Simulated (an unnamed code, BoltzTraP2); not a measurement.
## Band extrema and thermoelectric coefficients of ZnCdSe2

Aim: where do the bands of ZnCdSe2 have their extrema, how heavy are electrons and holes, and what Seebeck coefficient follows?

Calculated with the unnamed code; DFT PBEsol, scalar-relativistic, plane waves, PAW.

### 1. The starting structure

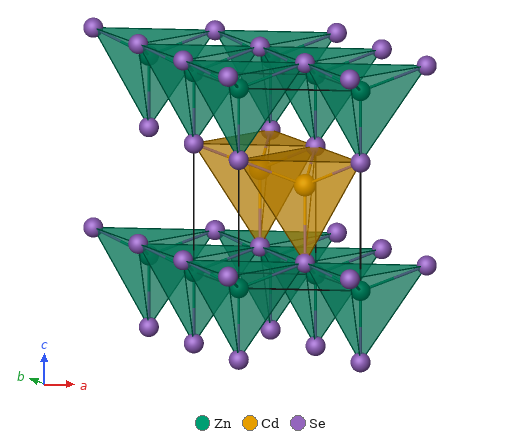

The cell as given, slightly off an axis (zinc teal, cadmium orange, selenium purple). 1×2×1 cells are drawn. Some periodic images of atoms are drawn too.

### 2. A first look on a coarse mesh

A coarse mesh with broad smearing shows cheaply whether there is a gap and how far the cell is from rest. The later settings follow from it.

The input, input.yaml:

```yaml
crystal:
  lattice:
    - [4.224969, 0.0, 0.0]
    - [-2.112484, 3.65893, 0.0]
    - [0.0, 0.0, 6.925334]
  atoms:
    - { symbol: Zn, position: [0.0, 0.0, 0.000126] }
    - { symbol: Cd, position: [0.666667, 0.333333, 0.497138] }
    - { symbol: Se, position: [0.666667, 0.333333, 0.10854] }
    - { symbol: Se, position: [0.0, 0.0, 0.642196] }
kpoints:
  mp_grid: { grid: [6, 6, 4] }
hamiltonian:
  xc: pbesol
scf:
  occupations: { method: gaussian, width: 0.1 }
output:
  forces: true
  stress: true
  eigenvalues: true
```

Run with:

```
dft run input.yaml --threads 2 --pin off --max-ram 5120MiB --backend cpu --events-out ev --progress --plain --runs-dir out
```

Numbers of over 12 decimals in the logs are rounded to 6 here.

The log of the run:

```text
Warning: the atoms were moved onto the symmetric positions of the space group found under crystal.symmetry.tolerance 1.0e-5 (fractional; no operation is sought that the atoms, as they stand in a round, miss by more than twice it, and no atom is moved by as much as it), and the run uses the moved positions. Before a round's move an operation carried an atom to 2.11e-6 Å from where it should land, the largest such dist [...]
Engine: dft, x86_64-unknown-linux-gnu
Pseudopotentials: kind: paw
Pseudopotential: Zn, paw, valence charge 12, recommended cutoff 420 eV (normal), Zn.paw
Pseudopotential: Cd, paw, valence charge 20, recommended cutoff 420 eV (normal), Cd.paw
Pseudopotential: Se, paw, valence charge 16, recommended cutoff 420 eV (normal), Se.paw
Functional definition: PBEsol
  exchange = pbesol_x
  correlation = pbesol_c
Crystal: 4 atoms, lattice volume = 107.058 Å³
Basis set: ecut = 420 eV, 2093 PW (Γ), exchange–correlation on 60×60×96 points (8 copies of the dense FFT grid, shifted against one another)
Bands: 39, of which v1, the nominal top of the filled ones, is band 32 counted from 1 (31 counted from 0)
Symmetry: 6 space group operations
Space group: P3m1 (ITA 156), of the structure as read, at distance tolerance 4.7e-5 Å
k-points: 24 of 144 (time reversal used)
Non-local potential: Zn, projectors of the file, l = 0: 2, l = 1: 2, l = 2: 3, l = 3: 1
Non-local potential: Cd, projectors of the file, l = 0: 3, l = 1: 2, l = 2: 2, l = 3: 1
Non-local potential: Se, projectors of the file, l = 0: 2, l = 1: 2, l = 2: 3, l = 3: 1
PAW form: soft (Blöchl's): semilocal exchange-correlation on the pseudo side does not see the compensation charge
PAW frozen core: Zn, regenerated for the run's functional, and the local potential with it (the file was generated under x = pbe(κ = 0.804, μ = 0.219515), c = pbe(β = 0.066725))
PAW frozen core: Cd, regenerated for the run's functional, and the local potential with it (the file was generated under x = pbe(κ = 0.804, μ = 0.219515), c = pbe(β = 0.066725))
PAW frozen core: Se, regenerated for the run's functional, and the local potential with it (the file was generated under x = pbe(κ = 0.804, μ = 0.219515), c = pbe(β = 0.066725))
PAW one-centre angular grid: Zn, 590 points (default); XC on 64 Gauss nodes
PAW one-centre angular grid: Cd, 590 points (default); XC on 64 Gauss nodes
PAW one-centre angular grid: Se, 590 points (default); XC on 64 Gauss nodes
Initial density: superposition of atomic densities (neutral atoms: chi_scale 0, normalization atom), corrected by the library's trained network
Initial wavefunctions: pseudopotential atomic-orbital guess
Functional: x = pbesol(κ = 0.804, μ = 0.123457), c = pbesol(β = 0.046)
SCF iter   1: F=—  HF=-22315.689919 eV  |F-HF|=—  |Δ(HF+E_count)|=         —  Δρ=3.80e-3  dr2=1.85e-2  ethr=1.77e-3  ⟨swp⟩=6.1  Hψ=3462  notcnv=0
preconditioner: auto → Resta (q_TF=auto, 2.504 Å⁻¹)  ε∞=4.6  [insulator: Δε(μ)=0.496 eV  Ē_g=11.296 eV  σ=0.100 eV  W_gap=1.00  n_scr=34 (ndim 8)  ℏωp=21.5 eV  f_vac=0.175  D(μ)=0.00/eV (n_scr^D=0)  ε∞_Penn≈4.6]
SCF iter   2: F=—  HF=-22315.685356 eV  |F-HF|=—  |Δ(HF+E_count)|=   4.56e-3  Δρ=1.46e-3  dr2=3.80e-3  ethr=2.89e-5  ⟨swp⟩=2.4  Hψ=1584  notcnv=0  defer=3
SCF iter   3: F=—  HF=-22315.684791 eV  |F-HF|=—  |Δ(HF+E_count)|=   5.65e-4  Δρ=8.19e-4  dr2=7.37e-4  ethr=5.94e-6  ⟨swp⟩=2.0  Hψ=1161  notcnv=0
automatic band count: iteration 3 solves 38 bands in place of 39: the levels show a gap, and the empty bands left out lie too high to hold charge; the band table lists the bands solved (type scf.n_extra_bands for more)
SCF iter   4: F=—  HF=-22315.684763 eV  |F-HF|=—  |Δ(HF+E_count)|=   2.82e-5  Δρ=3.65e-4  dr2=1.42e-4  ethr=1.15e-6  ⟨swp⟩=2.0  Hψ=1148  notcnv=0
SCF iter   5: F=—  HF=-22315.684806 eV  |F-HF|=—  |Δ(HF+E_count)|=   4.34e-5  Δρ=1.46e-4  dr2=3.43e-5  ethr=2.23e-7  ⟨swp⟩=2.0  Hψ=1161  notcnv=0
SCF iter   6: F=—  HF=-22315.684843 eV  |F-HF|=—  |Δ(HF+E_count)|=   3.68e-5  Δρ=4.06e-5  dr2=2.19e-6  ethr=5.35e-8  ⟨swp⟩=2.0  Hψ=1261  notcnv=0
SCF iter   7: F=—  HF=-22315.684847 eV  |F-HF|=—  |Δ(HF+E_count)|=   3.85e-6  Δρ=1.81e-5  dr2=3.84e-7  ethr=3.43e-9  ⟨swp⟩=2.0  Hψ=1631  notcnv=0
SCF iter   8: F=-22315.684848 eV  HF=-22315.684847 eV  |F-HF|=8.07e-8  |Δ(HF+E_count)|=   4.09e-7  Δρ=5.16e-6  dr2=3.59e-8  ethr=1.56e-10  ⟨swp⟩=7.5  Hψ=3975  notcnv=0
SCF 1 converged in 8 iterations: F = -22315.684848 eV  dr2 = 3.59e-8
  greatest PAW one-centre occupation: 1.000 electrons in one spin orbital (limit 2), on the Cd atom at site 1 (counted from 0), in its partial waves of l = 0
SCF converged after 8 iterations
Free energy (F): -22315.684848 eV
Harris-Foulkes:  -22315.684847 eV  (|F-HF|=8.07e-8)
Internal energy: -22315.684847 eV  (E = F + TS)
E sigma→0 (E₀):  -22315.684847 eV
Entropy (-TS):   -0.000001 eV (-0.000 meV/atom)
Fermi energy:    6.685208 eV
--- Per-component energies (eV) ---
  E_band       = -1316.788524
  E_kinetic    = 871.080747
  E_local      = -11033.084023  (includes V_loc(G=0)·N_el)
  E_nonlocal   = -532.166993
  E_hartree    = 5173.815180
  E_xc         = -515.805164
  E_vxc        = -467.144265  (∫ρ·V_xc dr)
  E_paw        = -9542.185011  (= ΣΔE_a)
  E_vpaw       = -503.105638  (= ΣTr[D̂ρ^β])
  E_aug_tail   = -0.001551  (compensation charges beyond the density's cutoff)
  E_ewald      = -6740.494247
  E_core_change = 3.156215  (= ΣΔE_core)
  E_smearing   = -0.000001  (= −TS)
  E_closure    = -0.000000  (closes the sum)
  Σ components = -22315.684848   (vs F -22315.684848, Δ=0.00e0)
--- Forces (eV/Å), atoms counted from 1 ---
  atom   1  Zn     0.00000000    -0.00000000     0.00875882
  atom   2  Cd    -0.00000000     0.00000000    -0.05242468
  atom   3  Se    -0.00000000     0.00000000     0.05912095
  atom   4  Se     0.00000000     0.00000000    -0.01547867
  max |Σ_I F_I| component: 2.36e-5 eV/Å
--- Stress (GPa, compression-positive) ---
       -3.056562       0.000000       0.000000
        0.000000      -3.056562       0.000000
        0.000000       0.000000      -2.923625
  P = ⅓ Tr σ = -3.0122 GPa (-30.122 kbar)
--- Band table (eV; the first three rows and the last of 24) ---
  k-point 0: bands = [... 28 lower, 5.5240, 6.2332, 6.4085, 6.4085, 6.9498, 8.5180, 12.0095, 12.0095, ... 2 higher]
  k-point 1: bands = [... 28 lower, 5.6109, 5.6109, 6.3016, 6.3016, 7.9450, 8.7120, 11.7957, 12.0911, ... 2 higher]
  k-point 2: bands = [... 28 lower, 5.7372, 5.7372, 6.1555, 6.1555, 8.3492, 9.0726, 11.5366, 12.2317, ... 2 higher]
  k-point 23: bands = [... 28 lower, 3.6664, 4.0520, 5.1367, 5.3259, 9.8344, 10.0599, 11.8632, 12.2808, ... 2 higher]
```

The job ended after 4.5 s (2 threads of AMD EPYC 7R43, shared host; peak memory 0.42 GiB).

Numbers from this step:

```
free energy                         : -22315.6848 eV
pressure                            : -3.012 GPa
energy per atom                     : -5578.9212 eV
volume per atom                     : 26.76 Å³
VBM k                               : 0, 0, 0
CBM k                               : 0, 0, 0
gap on the ground-state mesh        : 0.5413 eV
direct gap on the ground-state mesh : 0.5413 eV
```

Force by atom:

| atom | x (eV/Å) | y (eV/Å) | z (eV/Å) | size |
| --- | --- | --- | --- | --- |
| Zn1 | 0.0000 | 0.0000 | 0.0088 | 0.0088 |
| Cd2 | 0.0000 | 0.0000 | -0.0524 | 0.0524 |
| Se3 | 0.0000 | 0.0000 | 0.0591 | 0.0591 |
| Se4 | 0.0000 | 0.0000 | -0.0155 | 0.0155 |

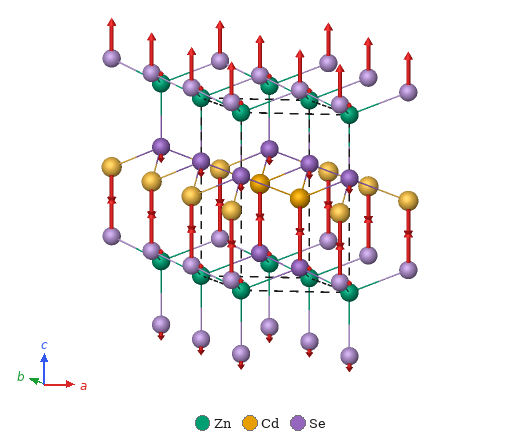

Force as arrows, the longest 0.0591 eV/Å. 1×2×1 cells are drawn. Some periodic images of atoms are drawn too.

The cell starts stretched (-3.0 GPa), and the mesh shows a gap of 0.54 eV.

### 3. Relaxing the structure

Band edges move by tens of meV for each per cent of volume, so cell and ions are relaxed before anything is read from the bands.

input.yaml, the sections that differ from step 2:

```yaml
kpoints:
  mp_grid: { grid: [12, 12, 6] }
scf:
  occupations: { method: gaussian, width: 0.02 }
output:
  forces: true
  stress: true
  eigenvalues: true
  write_density: true
  write_potential: true
  elf: true
  volumetric_format: npy
relax:
  adjacent_minimum: "off"
  f_tol: 0.005
  max_steps: 80
  cell: { stress_tol: 0.05 }
# crystal, hamiltonian: as in step 2
```

The log of the run:

```text
[...]
Crystal: 4 atoms, lattice volume = 107.058 Å³
Basis set: ecut = 420 eV, 2093 PW (Γ), exchange–correlation on 60×60×96 points (8 copies of the dense FFT grid, shifted against one another)
Bands: 39, of which v1, the nominal top of the filled ones, is band 32 counted from 1 (31 counted from 0)
Symmetry: 6 space group operations
[...]
k-points: 100 of 864 (time reversal used)
[...]
SCF iter   1: F=—  HF=-22315.696052 eV  |F-HF|=—  |Δ(HF+E_count)|=         —  Δρ=3.89e-3  dr2=1.96e-2  ethr=1.77e-3  ⟨swp⟩=6.4  Hψ=15075  notcnv=0
[...]
SCF iter   8: F=-22315.690642 eV  HF=-22315.690642 eV  |F-HF|=8.69e-8  |Δ(HF+E_count)|=   5.20e-7  Δρ=5.31e-6  dr2=3.88e-8  ethr=1.56e-10  ⟨swp⟩=12.1  Hψ=29031  notcnv=0
SCF 1 converged in 8 iterations: F = -22315.690642 eV  dr2 = 3.88e-8
[...]
relax step   1: F+E_penalty+E_count = -22315.69064204 eV  Δ(F+E_penalty+E_count) = +0.000e0 eV  max|allowed force component| = 5.786e-2 eV/Å  Δτ_max = 0.0000 Å  P = -3.015 GPa  Ω = 107.058 Å³  (8 SCF iters, dr2 threshold 1.00e-7 eV, accepted)
Crystal: 4 atoms, lattice volume = 99.820 Å³
Basis set: ecut = 420 eV, 1967 PW (Γ), exchange–correlation on 60×60×96 points (8 copies of the dense FFT grid, shifted against one another)
[...]
iter 1 solved again at ethr=1.48e-5 eV; its pass at ethr=3.10e-3 eV (dr2=9.46e-3 eV) is discarded
[...]
SCF iter   7: F=-22315.748371 eV  HF=-22315.748371 eV  |F-HF|=2.34e-7  |Δ(HF+E_count)|=   4.84e-6  Δρ=1.90e-5  dr2=3.78e-7  ethr=6.25e-10  ⟨swp⟩=6.8  Hψ=27348  notcnv=0
SCF 2 converged in 7 iterations: F = -22315.748371 eV  dr2 = 3.78e-7
relax step   2: F+E_penalty+E_count = -22315.74837141 eV  Δ(F+E_penalty+E_count) = -5.773e-2 eV  max|allowed force component| = 3.040e-1 eV/Å  Δτ_max = 0.0297 Å  P = +0.587 GPa  Ω = 99.820 Å³  energy of the carried Pulay correction = +1.582e-3 eV  (7 SCF iters, dr2 threshold 4.00e-7 eV, accepted)
Crystal: 4 atoms, lattice volume = 100.564 Å³
[...]
SCF iter   7: F=-22315.756966 eV  HF=-22315.756966 eV  |F-HF|=1.80e-8  |Δ(HF+E_count)|=   2.67e-7  Δρ=8.72e-6  dr2=7.77e-8  ethr=6.25e-10  ⟨swp⟩=9.0  Hψ=28270  notcnv=0
SCF 3 converged in 7 iterations: F = -22315.756966 eV  dr2 = 7.77e-8
  Residual-converged pass: ⟨swp⟩=1.0  Hψ=4300  notcnv=0  max |occ|·‖R‖ = 7.1e-9 eV (tolerance 1.0e-8 eV)  dr2=7.77e-8  dr2_onsite=2.55e-8  max |Δocc| = 7.4e-129
relax step   3: F+E_penalty+E_count = -22315.75696558 eV  Δ(F+E_penalty+E_count) = -8.594e-3 eV  max|allowed force component| = 8.025e-2 eV/Å  Δτ_max = 0.0355 Å  P = +0.007 GPa  Ω = 100.564 Å³  energy of the carried Pulay correction = +1.414e-3 eV  (7 SCF iters, dr2 threshold 4.00e-7 eV, accepted)
[...]
relax step   4: F+E_penalty+E_count = -22315.75759696 eV  Δ(F+E_penalty+E_count) = -6.314e-4 eV  max|allowed force component| = 3.502e-3 eV/Å  Δτ_max = 0.0087 Å  P = -0.022 GPa  Ω = 100.640 Å³  energy of the carried Pulay correction = +1.397e-3 eV  (5 SCF iters, dr2 threshold 4.00e-7 eV, accepted)
[...]
SCF iter   8: F=-22315.756180 eV  HF=-22315.756180 eV  |F-HF|=2.18e-11  |Δ(HF+E_count)|=  2.00e-10  Δρ=1.43e-7  dr2=2.29e-11  ethr=1.00e-12  ⟨swp⟩=4.2  Hψ=19388  notcnv=0
SCF 5 converged in 8 iterations: F = -22315.756180 eV  dr2 = 2.29e-11
relax step   5: F+E_penalty+E_count = -22315.75618015 eV  Δ(F+E_penalty+E_count) = +1.417e-3 eV  max|allowed force component| = 3.543e-3 eV/Å  Δτ_max = 0.0000 Å  P = -0.022 GPa  Ω = 100.640 Å³  stress off target by 2.78e-2 GPa  SCF on the basis re-selected at this cell (its energy is not comparable with the rows above)  (8 SCF iters)
basis re-selected at this cell: Δ(F+E_penalty+E_count) = +1.417e-3 eV, ΔP = -0.001 GPa vs the last step (what re-selecting the basis moved, of the pressure what is left beyond the Pulay correction that the steps carried, after the strain that the cell walked since its last selection, with what the two solves' SCF thresholds leave and, on support functions, any second-order correction that the steps lacked; it is no m [...]
SCF converged after 8 iterations
Free energy (F): -22315.756180 eV
[...]
Internal energy: -22315.756180 eV  (E = F + TS)
E sigma→0 (E₀):  -22315.756180 eV
Fermi energy:    7.625678 eV
[...]
--- Forces (eV/Å), atoms counted from 1 ---
  atom   1  Zn     0.00000000     0.00000000     0.00040009
  atom   2  Cd    -0.00000000    -0.00000000    -0.00354311
  atom   3  Se    -0.00000000    -0.00000000     0.00249059
  atom   4  Se     0.00000000     0.00000000     0.00065244
  max |Σ_I F_I| component: 4.99e-9 eV/Å
--- Stress (GPa, compression-positive) ---
       -0.027799      -0.000000       0.000000
       -0.000000      -0.027799       0.000000
        0.000000       0.000000      -0.011064
  P = ⅓ Tr σ = -0.0222 GPa (-0.222 kbar)
--- Band table (eV; the first three rows and the last of 100) ---
  k-point 0: bands = [... 28 lower, 6.2848, 7.0331, 7.2971, 7.2971, 7.9538, 9.5264, 12.8687, 12.8687, ... 3 higher]
  k-point 1: bands = [... 28 lower, 6.3271, 6.3271, 7.2428, 7.2428, 8.5839, 9.6130, 12.8286, 12.9061, ... 3 higher]
  k-point 2: bands = [... 28 lower, 6.4304, 6.4304, 7.1157, 7.1157, 9.1652, 9.9164, 12.4998, 13.0086, ... 3 higher]
  k-point 99: bands = [... 28 lower, 4.1851, 4.7074, 5.8440, 5.9909, 10.7594, 10.9195, 12.6179, 13.2096, ... 3 higher]
--- Relaxed structure (4 steps of the walk, 4 accepted, 1 SCFs on fresh bases) ---
  F+E_penalty+E_count = -22315.75618015 eV   max|allowed force component| = 3.543e-3 eV/Å   (the final SCF, on the basis selected at the relaxed cell)
  cell:  # Å, volume = 100.6397 Å³
    - [4.124859, -2.8183504085043145e-7, -8.78597575297392e-18]
    - [-2.062429, 3.572233, 8.785975752973929e-18]
    - [-1.440148276377655e-17, 8.314701262390134e-18, 6.829994]
  atoms:
    - { symbol: Zn, position: [-2.7691740120787184e-17, 1.8439890405504083e-17, 0.00117834] }
    - { symbol: Cd, position: [0.666667, 0.333333, 0.493446] }
    - { symbol: Se, position: [0.666667, 0.333333, 0.109256] }
    - { symbol: Se, position: [-2.7638896043645943e-17, 1.8387046328362842e-17, 0.644119] }
```

The job ended after 1.8 min (2 threads; peak memory 0.68 GiB; 3.5 min of CPU time).

Relaxation path:

| step | energy less that of the first step (eV) | largest force component (eV/Å) | pressure (GPa) | volume (Å³) |
| --- | --- | --- | --- | --- |
| 1 | 0.0000 | 0.0579 | -3.01 | 107.06 |
| 2 | -0.0577 | 0.3040 | 0.59 | 99.82 |
| 3 | -0.0663 | 0.0803 | 0.01 | 100.56 |
| 4 | -0.0670 | 0.0035 | -0.02 | 100.64 |
| 5* | -0.0655 | 0.0035 | -0.02 | 100.64 |

Relaxation steps marked * repeat the geometry before them on a plane-wave basis chosen anew for their cell, so energy and pressure can jump there.

The run keeps the 6 symmetry operations that it works with, so distortions that break them were not tested.

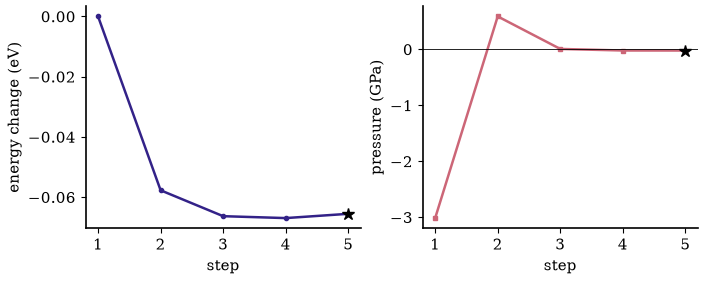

Energy and pressure along the relaxation. Stars mark steps on a basis chosen anew.

| conventional cell, symmetrised | before | after | change |
| --- | --- | --- | --- |
| a (Å) | 4.225 | 4.125 | -2.4 % |
| b (Å) | 4.225 | 4.125 | -2.4 % |
| c (Å) | 6.925 | 6.830 | -1.4 % |
| volume (Å³/atom) | 26.76 | 25.16 | -6.0 % |

The atoms that moved most (Å, as changes of fractional coordinates times the final cell):

| atom | dx | dy | dz | length |
| --- | --- | --- | --- | --- |
| Cd2 | 0.000 | 0.000 | -0.025 | 0.025 |
| Se4 | 0.000 | 0.000 | 0.013 | 0.013 |
| Zn1 | 0.000 | 0.000 | 0.007 | 0.007 |

Final coordinates:

```xyz
4
Lattice="4.1249 0.0000 0.0000 -2.0624 3.5722 0.0000 0.0000 0.0000 6.8300" Properties=species:S:1:pos:R:3 pbc="T T T"
Zn    0.0000    0.0000    0.0080
Cd    2.0624    1.1907    3.3702
Se    2.0624    1.1907    0.7462
Se    0.0000    0.0000    4.3993
```

Numbers from this step:

- free energy: -22315.7562 eV
- pressure: -0.02222 GPa
- energy per atom: -5578.9390 eV
- volume per atom: 25.16 Å³
- gap on the ground-state mesh: 0.6567 eV
- direct gap on the ground-state mesh: 0.6567 eV

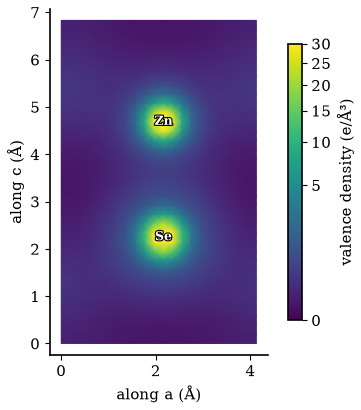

Valence density in the ac plane at fractional y = 0.000, with atoms of Zn and Se within 0.2 Å of it. It is the smooth field of the valence electrons, not physical close to the nuclei. The map starts off the cell's origin, so that atoms lie inside it. The colour scale is stretched toward low values.

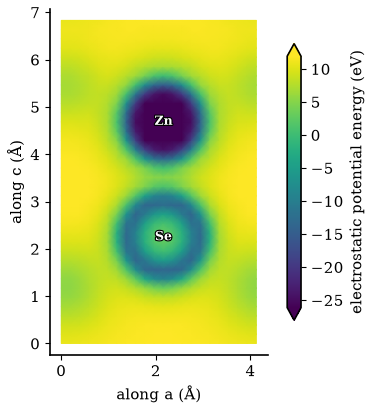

Electrostatic potential energy in the ac plane at fractional y = 0.000, with atoms of Zn and Se within 0.2 Å of it. With pseudopotentials it is smooth inside the atoms' cores, unlike the true potential. The map starts off the cell's origin, so that atoms lie inside it.

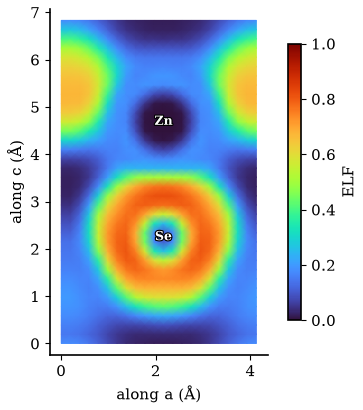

ELF in the ac plane at fractional y = 0.000, with atoms of Zn and Se within 0.2 Å of it. It is the smooth field of the valence electrons, not physical close to the nuclei. The map starts off the cell's origin, so that atoms lie inside it.

The cell shrank by 6.0 % in volume. From the first step to the last the energy fell by 0.066 eV, across changes of basis, and the largest move was 0.025 Å (Cd2).

### 4. Tight relaxation

The runs that follow take small differences, which need a base closer to rest than an ordinary relaxation gives.

The input, input.yaml:

```yaml
crystal:
  lattice:
    - [4.1248590168, -2.818e-07, 0.0]
    - [-2.0624292643, 3.5722328365, 0.0]
    - [0.0, 0.0, 6.8299942149]
  atoms:
    - { symbol: Zn, position: [0.0, 0.0, 0.0011783398] }
    - { symbol: Cd, position: [0.6666666667, 0.3333333333, 0.4934456776] }
    - { symbol: Se, position: [0.6666666667, 0.3333333333, 0.1092564984] }
    - { symbol: Se, position: [0.0, 0.0, 0.6441194841] }
kpoints:
  mp_grid: { grid: [12, 12, 6] }
hamiltonian:
  xc: pbesol
scf:
  occupations: { method: fixed }
output:
  forces: true
  stress: true
  eigenvalues: true
relax:
  adjacent_minimum: "off"
  f_tol: 0.001
  max_steps: 60
  cell: { stress_tol: 0.01 }
```

The log of the run:

```text
[...]
Crystal: 4 atoms, lattice volume = 100.640 Å³
Basis set: ecut = 420 eV, 1967 PW (Γ), exchange–correlation on 60×60×96 points (8 copies of the dense FFT grid, shifted against one another)
Bands: 39, of which v1, the nominal top of the filled ones, is band 32 counted from 1 (31 counted from 0)
Symmetry: 6 space group operations
[...]
k-points: 100 of 864 (time reversal used)
[...]
cell:  # Å, volume = 100.5938 Å³
    - [4.123569, -2.817430321787002e-7, 0]
    - [-2.061784, 3.571115, 0]
    - [0, 0, 6.831158]
  atoms:
    - { symbol: Zn, position: [-2.775557561562891e-17, 0, 0.0011642] }
    - { symbol: Cd, position: [0.666667, 0.333333, 0.493326] }
    - { symbol: Se, position: [0.666667, 0.333333, 0.109313] }
    - { symbol: Se, position: [-2.7755575615628914e-17, 0, 0.644197] }
[key lines of the parts left out:]
SCF converged after 6 iterations
Free energy (F): -22315.756186 eV
Fermi energy:    7.304993 eV
P = ⅓ Tr σ = 0.0003 GPa (0.003 kbar)
```

It took 67 s on 2 threads; peak memory 0.62 GiB; 2.2 min of CPU time.

Little changed from the start: no atom moved by 0.005 Å and no cell edge by 0.1 %.

Numbers from this step:

```
pressure                            : 2.75e-4 GPa
volume per atom                     : 25.15 Å³
gap on the ground-state mesh        : 0.6560 eV
direct gap on the ground-state mesh : 0.6560 eV
```

(Part 1 of 3 ends here.)

[Launcher and loader lines and one remark on files are left out of these logs.]

[Logs are printed without paths, hosts, clocks, repeated set-up lines and the standing remarks that a program may print on its own settings, such as how far it seeks lower states.]

[Hosts, paths, dates, database ids (printed as entryN), source tags and the programs' standing remarks are cut or masked in the printed files.]
